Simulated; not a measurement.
# AlNH3 (doublet): PBE, revPBE, r2SCAN, PBE0, B3LYP over vertical spin and charge gaps and displaced geometries, cc-pVDZ, part 2 of 3

Gaussian basis; cc-pVDZ, all electrons in the functionals. The steps go on from the part before.

## (13) r2SCAN, charge 1, triplet

File in.yaml:

```yaml
crystal:
  periodic: [false, false, false]
  atoms:
    - {symbol: Al, position_ang: [0.000000, -0.104009, 0.648758]}
    - {symbol: N, position_ang: [0.000000, 0.087527, -1.114734]}
    - {symbol: H, position_ang: [0.000000, 1.256470, 1.498750]}
    - {symbol: H, position_ang: [0.000000, 0.977077, -1.591329]}
    - {symbol: H, position_ang: [0.000000, -0.665655, -1.783277]}
basis:
  gaussian: {orbitals: cc-pVDZ}
total_charge: 1
magnetization: {spin_polarized: true, initial_magnetization: 2}
hamiltonian: {xc: {name: r2SCAN}}
output: {forces: true}
```

Started as:

```console
dft run in.yaml --threads 1 --pin off --events-out ev --progress --plain --max-ram 2393MiB
```

The log of the run:

```text
Functional definition: r2SCAN
  name "r2SCAN"
  cite "Furness, Kaplan, Ning, Perdew & Sun, J. Phys. Chem. Lett. 11, 8208 (2020) doi:10.1021/acs.jpclett.0c02405"
  cite "Furness, Kaplan, Ning, Perdew & Sun, J. Phys. Chem. Lett. 11, 9248 (2020) doi:10.1021/acs.jpclett.0c03077"
  parent r2scan
  parameter k0 = 0.174
  parameter k1 = 0.065
  parameter a1 = 4.9479
  exchange = r2scan_x(k0 = k0, k1 = k1, a1 = a1)
  correlation = r2scan_c
625 factors; their error is unknown
mean field evaluation 1: about -8100.5974 eV, gradient 6.9e1 eV
mean field evaluation 2: about -8003.3726 eV, gradient 1.1e2 eV
mean field evaluation 4: about -8117.9841 eV, gradient 2.7e1 eV
mean field evaluation 8: about -8123.8146 eV, gradient 3.5e-1 eV
mean field evaluation 16: about -8123.7892 eV, gradient 4.3e-4 eV
mean field evaluation 32: about -8122.3107 eV, gradient 2.7e-6 eV
mean field -8123.78915051 eV, -298.5437447793 hartree, gradient 2.1e-5 eV, S^2 2.006141; 4 other end points of the search recorded, 0 dependent functions left out
the calculation of the forces begins
reference -8123.78916457 eV, -298.5437452958 hartree; 12, 10 occupied and 35, 37 virtual orbitals, 625 factors
Total energy: -8123.78916457 eV, -298.5437452958 hartree
Atom 0 at     0.000000    -0.104009     0.648758 Å, force     0.000000    -0.780138     5.134236 eV/Å
Atom 1 at     0.000000     0.087527    -1.114734 Å, force     0.000000     0.630568    -2.967732 eV/Å
Atom 2 at     0.000000     1.256470     1.498750 Å, force    -0.000000    -0.056988    -0.370799 eV/Å
Atom 3 at     0.000000     0.977077    -1.591329 Å, force     0.000000     1.082855    -0.846519 eV/Å
Atom 4 at     0.000000    -0.665655    -1.783277 Å, force    -0.000000    -0.876298    -0.949186 eV/Å
Dipole moment:     0.000000    -0.009508    -0.716839 e Å
```

Wall time 16 s (1 thread of Intel Xeon at 2.50GHz, shared host).

From the report: ⟨S²⟩ of the determinant 2.006 (pure triplet: 2.00).

From charge 0, doublet: +226.3 kcal/mol.

## (14) r2SCAN, displaced geometry v1

File in.yaml:

```yaml
crystal:
  periodic: [false, false, false]
  atoms:
    - {symbol: Al, position_ang: [0.002705, -0.099331, 0.655816]}
    - {symbol: N, position_ang: [0.001872, 0.076063, -1.118829]}
    - {symbol: H, position_ang: [0.049836, 1.304316, 1.452041]}
    - {symbol: H, position_ang: [-0.052941, 0.962109, -1.608235]}
    - {symbol: H, position_ang: [-0.095325, -0.664444, -1.851673]}
basis:
  gaussian: {orbitals: cc-pVDZ}
magnetization: {spin_polarized: true, initial_magnetization: 1}
hamiltonian: {xc: {name: r2SCAN}}
```

Launched as before.

The log of the run, shortened:

```text
Functional definition: r2SCAN
  name "r2SCAN"
  cite "Furness, Kaplan, Ning, Perdew & Sun, J. Phys. Chem. Lett. 11, 8208 (2020) doi:10.1021/acs.jpclett.0c02405"
  cite "Furness, Kaplan, Ning, Perdew & Sun, J. Phys. Chem. Lett. 11, 9248 (2020) doi:10.1021/acs.jpclett.0c03077"
  parent r2scan
[...]
625 factors; their error is unknown
[...]
mean field -8133.58376493 eV, -298.9036902201 hartree, gradient 5.4e-5 eV, S^2 0.754732; 0 other end points of the search recorded, 0 dependent functions left out
reference -8133.58377894 eV, -298.9036907351 hartree; 12, 11 occupied and 35, 36 virtual orbitals, 625 factors
Total energy: -8133.58377894 eV, -298.9036907351 hartree
```

Wall time 8.1 s (1 thread of Intel Xeon at 2.50GHz, shared host).

From the report: ⟨S²⟩ of the determinant 0.755 (pure doublet: 0.75).

From charge 0, doublet: +0.4 kcal/mol.

## (15) r2SCAN, displaced geometry v2

File in.yaml:

```yaml
crystal:
  periodic: [false, false, false]
  atoms:
    - {symbol: Al, position_ang: [0.057088, -0.102052, 0.646356]}
    - {symbol: N, position_ang: [-0.107786, 0.097858, -1.105542]}
    - {symbol: H, position_ang: [-0.031166, 1.234377, 1.499761]}
    - {symbol: H, position_ang: [0.051943, 0.899715, -1.572104]}
    - {symbol: H, position_ang: [-0.051116, -0.762150, -1.866935]}
basis:
  gaussian: {orbitals: cc-pVDZ}
magnetization: {spin_polarized: true, initial_magnetization: 1}
hamiltonian: {xc: {name: r2SCAN}}
```

Launched as before.

The log of the run, shortened:

```text
Functional definition: r2SCAN
  name "r2SCAN"
  cite "Furness, Kaplan, Ning, Perdew & Sun, J. Phys. Chem. Lett. 11, 8208 (2020) doi:10.1021/acs.jpclett.0c02405"
  cite "Furness, Kaplan, Ning, Perdew & Sun, J. Phys. Chem. Lett. 11, 9248 (2020) doi:10.1021/acs.jpclett.0c03077"
  parent r2scan
[...]
625 factors; their error is unknown
[...]
mean field -8133.11796202 eV, -298.8865722789 hartree, gradient 6.1e-5 eV, S^2 0.754123; 0 other end points of the search recorded, 0 dependent functions left out
reference -8133.11797616 eV, -298.8865727985 hartree; 12, 11 occupied and 35, 36 virtual orbitals, 625 factors
Total energy: -8133.11797616 eV, -298.8865727985 hartree
```

Run time: 8.1 s. Hardware: 1 thread of Intel Xeon at 2.50GHz, shared host.

From the report: ⟨S²⟩ of the determinant 0.754 (pure doublet: 0.75).

From charge 0, doublet: +11.2 kcal/mol.

## (16) PBE0, charge 0, doublet

File in.yaml:

```yaml
crystal:
  periodic: [false, false, false]
  atoms:
    - {symbol: Al, position_ang: [0.000000, -0.104009, 0.648758]}
    - {symbol: N, position_ang: [0.000000, 0.087527, -1.114734]}
    - {symbol: H, position_ang: [0.000000, 1.256470, 1.498750]}
    - {symbol: H, position_ang: [0.000000, 0.977077, -1.591329]}
    - {symbol: H, position_ang: [0.000000, -0.665655, -1.783277]}
basis:
  gaussian: {orbitals: cc-pVDZ}
magnetization: {spin_polarized: true, initial_magnetization: 1}
hamiltonian: {xc: {name: PBE0}}
output: {forces: true, orbitals: {seedname: orbitals}}
```

Same command.

The log of the run:

```text
Functional definition: PBE0
  name "PBE0"
  cite "Adamo & Barone, J. Chem. Phys. 110, 6158 (1999) doi:10.1063/1.478522"
  cite "Perdew, Burke & Ernzerhof, Phys. Rev. Lett. 77, 3865 (1996) doi:10.1103/PhysRevLett.77.3865"
  parent pbe
  parameter a = 0.25
  parameter kappa = 0.804
  parameter beta = 0.06672455060314922
  exchange = (1 - a)*pbe_x(kappa = kappa, mu = beta*pi^2/3) + a*exact_x
  correlation = pbe_c(beta = beta)
445 factors; integrals over basis functions are off by at most 1.4e-3 eV
mean field evaluation 1: about -8123.8244 eV, gradient 3.9e1 eV
mean field evaluation 2: about -8101.3404 eV, gradient 7.0e1 eV
mean field evaluation 4: about -8130.1832 eV, gradient 1.1e0 eV
mean field evaluation 8: about -8130.2681 eV, gradient 1.6e-2 eV
mean field evaluation 16: about -8130.2682 eV, gradient 6.3e-5 eV
mean field -8130.26815194 eV, -298.7818436902 hartree, gradient 6.3e-5 eV, S^2 0.752980; 0 other end points of the search recorded, 0 dependent functions left out
the calculation of the forces begins
reference -8130.26817891 eV, -298.7818446811 hartree; 12, 11 occupied and 35, 36 virtual orbitals, 445 factors
Total energy: -8130.26817891 eV, -298.7818446811 hartree
Atom 0 at     0.000000    -0.104009     0.648758 Å, force    -0.000000    -0.170525     0.458781 eV/Å
Atom 1 at     0.000000     0.087527    -1.114734 Å, force     0.000000     0.009938    -0.043200 eV/Å
Atom 2 at     0.000000     1.256470     1.498750 Å, force     0.000000     0.107976     0.060429 eV/Å
Atom 3 at     0.000000     0.977077    -1.591329 Å, force    -0.000000     0.298142    -0.205613 eV/Å
Atom 4 at     0.000000    -0.665655    -1.783277 Å, force     0.000000    -0.245530    -0.270397 eV/Å
Dipole moment:     0.000000    -0.044510    -0.283449 e Å
```

It took 4.9 s on 1 thread of Intel Xeon at 2.50GHz, shared host.

From the report: ⟨S²⟩ of the determinant 0.753 (pure doublet: 0.75).

## (17) PBE0, charge 0, quartet

in.yaml: that of step 16 with these lines changed.

```diff
@@ -10,4 +10,4 @@
   gaussian: {orbitals: cc-pVDZ}
-magnetization: {spin_polarized: true, initial_magnetization: 1}
+magnetization: {spin_polarized: true, initial_magnetization: 3}
 hamiltonian: {xc: {name: PBE0}}
-output: {forces: true, orbitals: {seedname: orbitals}}
+output: {orbitals: {seedname: orbitals}}
```

The command is unchanged.

The log of the run, shortened:

```text
Functional definition: PBE0
  name "PBE0"
  cite "Adamo & Barone, J. Chem. Phys. 110, 6158 (1999) doi:10.1063/1.478522"
  cite "Perdew, Burke & Ernzerhof, Phys. Rev. Lett. 77, 3865 (1996) doi:10.1103/PhysRevLett.77.3865"
  parent pbe
[...]
445 factors; integrals over basis functions are off by at most 1.4e-3 eV
[...]
mean field -8125.50784860 eV, -298.6069057690 hartree, gradient 3.0e-5 eV, S^2 3.754406; 2 other end points of the search recorded, 0 dependent functions left out
reference -8125.50787779 eV, -298.6069068416 hartree; 13, 10 occupied and 34, 37 virtual orbitals, 445 factors
Total energy: -8125.50787779 eV, -298.6069068416 hartree
```

Wall time 4.8 s (1 thread of Intel Xeon at 2.50GHz, shared host).

From the report: ⟨S²⟩ of the determinant 3.754 (pure quartet: 3.75).

From charge 0, doublet: +109.8 kcal/mol.

## (18) PBE0, charge 1, singlet

in.yaml: that of step 17 with these lines changed.

```diff
@@ -10,3 +10,3 @@
   gaussian: {orbitals: cc-pVDZ}
-magnetization: {spin_polarized: true, initial_magnetization: 3}
+total_charge: 1
 hamiltonian: {xc: {name: PBE0}}
```

Launched as before.

The log of the run, shortened:

```text
Functional definition: PBE0
  name "PBE0"
  cite "Adamo & Barone, J. Chem. Phys. 110, 6158 (1999) doi:10.1063/1.478522"
  cite "Perdew, Burke & Ernzerhof, Phys. Rev. Lett. 77, 3865 (1996) doi:10.1103/PhysRevLett.77.3865"
  parent pbe
[...]
445 factors; integrals over basis functions are off by at most 1.4e-3 eV
[...]
mean field -8122.46901640 eV, -298.4952307453 hartree, gradient 5.9e-5 eV, S^2 0.000000; 0 other end points of the search recorded, 0 dependent functions left out
reference -8122.46904356 eV, -298.4952317437 hartree; 11, 11 occupied and 36, 36 virtual orbitals, 445 factors
Total energy: -8122.46904356 eV, -298.4952317437 hartree
```

Wall time 2.7 s (1 thread of Intel Xeon at 2.50GHz, shared host).

From charge 0, doublet: +179.9 kcal/mol.

## (19) PBE0, charge 1, triplet

in.yaml: that of step 18 with these lines changed.

```diff
@@ -11,3 +11,4 @@
 total_charge: 1
+magnetization: {spin_polarized: true, initial_magnetization: 2}
 hamiltonian: {xc: {name: PBE0}}
-output: {orbitals: {seedname: orbitals}}
+output: {forces: true, orbitals: {seedname: orbitals}}
```

The command is unchanged.

The log of the run:

```text
Functional definition: PBE0
  name "PBE0"
  cite "Adamo & Barone, J. Chem. Phys. 110, 6158 (1999) doi:10.1063/1.478522"
  cite "Perdew, Burke & Ernzerhof, Phys. Rev. Lett. 77, 3865 (1996) doi:10.1103/PhysRevLett.77.3865"
  parent pbe
  parameter a = 0.25
  parameter kappa = 0.804
  parameter beta = 0.06672455060314922
  exchange = (1 - a)*pbe_x(kappa = kappa, mu = beta*pi^2/3) + a*exact_x
  correlation = pbe_c(beta = beta)
445 factors; integrals over basis functions are off by at most 1.4e-3 eV
mean field evaluation 1: about -8099.6039 eV, gradient 6.5e1 eV
mean field evaluation 2: about -8030.0307 eV, gradient 1.0e2 eV
mean field evaluation 4: about -8116.6550 eV, gradient 2.2e1 eV
mean field evaluation 8: about -8120.3922 eV, gradient 4.0e-1 eV
mean field evaluation 16: about -8120.4734 eV, gradient 1.5e-3 eV
mean field evaluation 32: about -8119.0296 eV, gradient 1.8e0 eV
mean field -8120.47344196 eV, -298.4218947376 hartree, gradient 5.7e-5 eV, S^2 2.004572; 3 other end points of the search recorded, 0 dependent functions left out
the calculation of the forces begins
reference -8120.47347024 eV, -298.4218957768 hartree; 12, 10 occupied and 35, 37 virtual orbitals, 445 factors
Total energy: -8120.47347024 eV, -298.4218957768 hartree
Atom 0 at     0.000000    -0.104009     0.648758 Å, force    -0.000000    -0.806869     5.112196 eV/Å
Atom 1 at     0.000000     0.087527    -1.114734 Å, force     0.000000     0.652761    -3.073142 eV/Å
Atom 2 at     0.000000     1.256470     1.498750 Å, force     0.000000    -0.029128    -0.347801 eV/Å
Atom 3 at     0.000000     0.977077    -1.591329 Å, force    -0.000000     1.047544    -0.796571 eV/Å
Atom 4 at     0.000000    -0.665655    -1.783277 Å, force    -0.000000    -0.864307    -0.894682 eV/Å
Dipole moment:     0.000000     0.000922    -0.706066 e Å
```

Run time: 9.6 s. Hardware: 1 thread of Intel Xeon at 2.50GHz, shared host.

From the report: ⟨S²⟩ of the determinant 2.005 (pure triplet: 2.00).

From charge 0, doublet: +225.9 kcal/mol.

The fields below are evaluated on a grid from the run's orbitals.

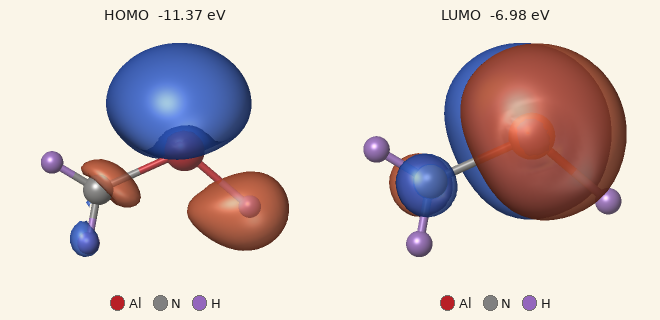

PBE0/cc-pVDZ orbitals (alpha spin) near the gap, drawn at the value that encloses 70 % of each; the two colours are the two signs.

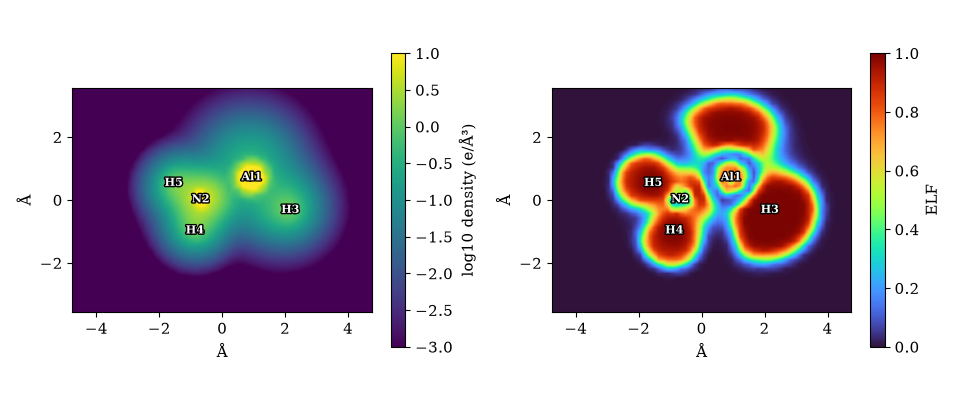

Density (left) and ELF (right) in a plane through or near 5 of the atoms.

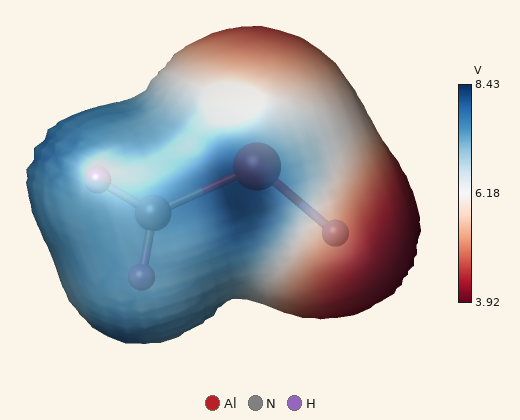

The potential that a unit positive charge feels on the 0.002 e/bohr³ surface, from 3.92 to 8.43 V.

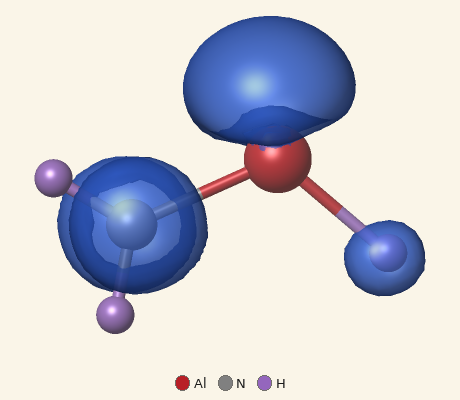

Spin density at ±0.07 e/Å³ (alpha excess blue, beta excess red).

## (20) PBE0, displaced geometry v1

File in.yaml:

```yaml
crystal:
  periodic: [false, false, false]
  atoms:
    - {symbol: Al, position_ang: [0.002705, -0.099331, 0.655816]}
    - {symbol: N, position_ang: [0.001872, 0.076063, -1.118829]}
    - {symbol: H, position_ang: [0.049836, 1.304316, 1.452041]}
    - {symbol: H, position_ang: [-0.052941, 0.962109, -1.608235]}
    - {symbol: H, position_ang: [-0.095325, -0.664444, -1.851673]}
basis:
  gaussian: {orbitals: cc-pVDZ}
magnetization: {spin_polarized: true, initial_magnetization: 1}
hamiltonian: {xc: {name: PBE0}}
output: {orbitals: {seedname: orbitals}}
```

Launched as before.

The log of the run, shortened:

```text
Functional definition: PBE0
  name "PBE0"
  cite "Adamo & Barone, J. Chem. Phys. 110, 6158 (1999) doi:10.1063/1.478522"
  cite "Perdew, Burke & Ernzerhof, Phys. Rev. Lett. 77, 3865 (1996) doi:10.1103/PhysRevLett.77.3865"
  parent pbe
[...]
446 factors; integrals over basis functions are off by at most 1.4e-3 eV
[...]
mean field -8130.24352091 eV, -298.7809385164 hartree, gradient 2.1e-5 eV, S^2 0.753148; 0 other end points of the search recorded, 0 dependent functions left out
reference -8130.24354807 eV, -298.7809395147 hartree; 12, 11 occupied and 35, 36 virtual orbitals, 446 factors
Total energy: -8130.24354807 eV, -298.7809395147 hartree
```

Wall time 5.5 s (1 thread of Intel Xeon at 2.50GHz, shared host).

From the report: ⟨S²⟩ of the determinant 0.753 (pure doublet: 0.75).

From charge 0, doublet: +0.6 kcal/mol.

The fields below are evaluated on a grid from the run's orbitals.

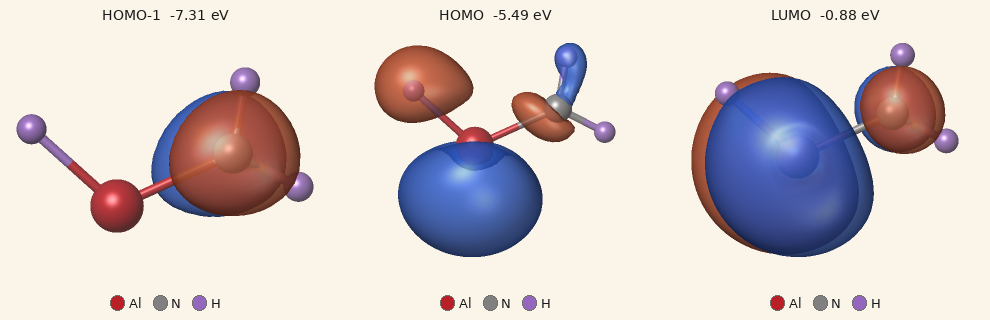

Frontier orbitals at PBE0/cc-pVDZ (alpha spin); each surface holds 70 % of the orbital's density, blue and red mark the sign.

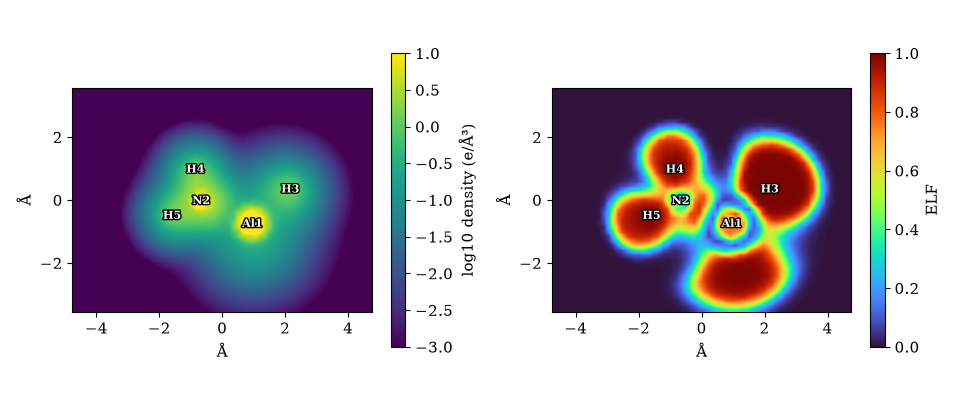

Density (left) and ELF (right) in a plane through or near 5 of the atoms.

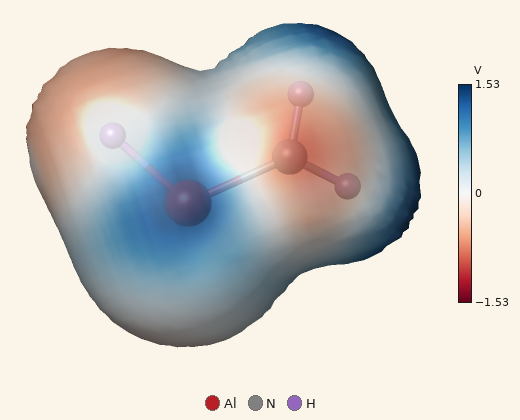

The potential that a unit positive charge feels on the 0.002 e/bohr³ surface, from -0.75 V near N2 to 1.53 V near Al1.

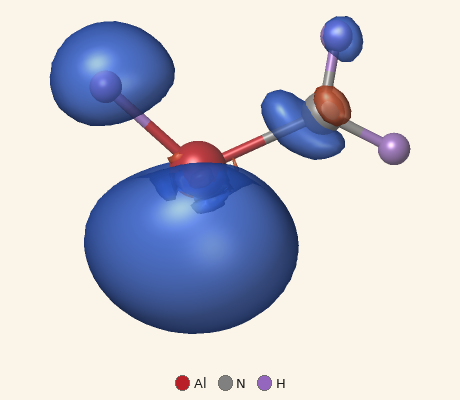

Spin density at ±0.02 e/Å³ (alpha excess blue, beta excess red).

[end of part 2 of 3]
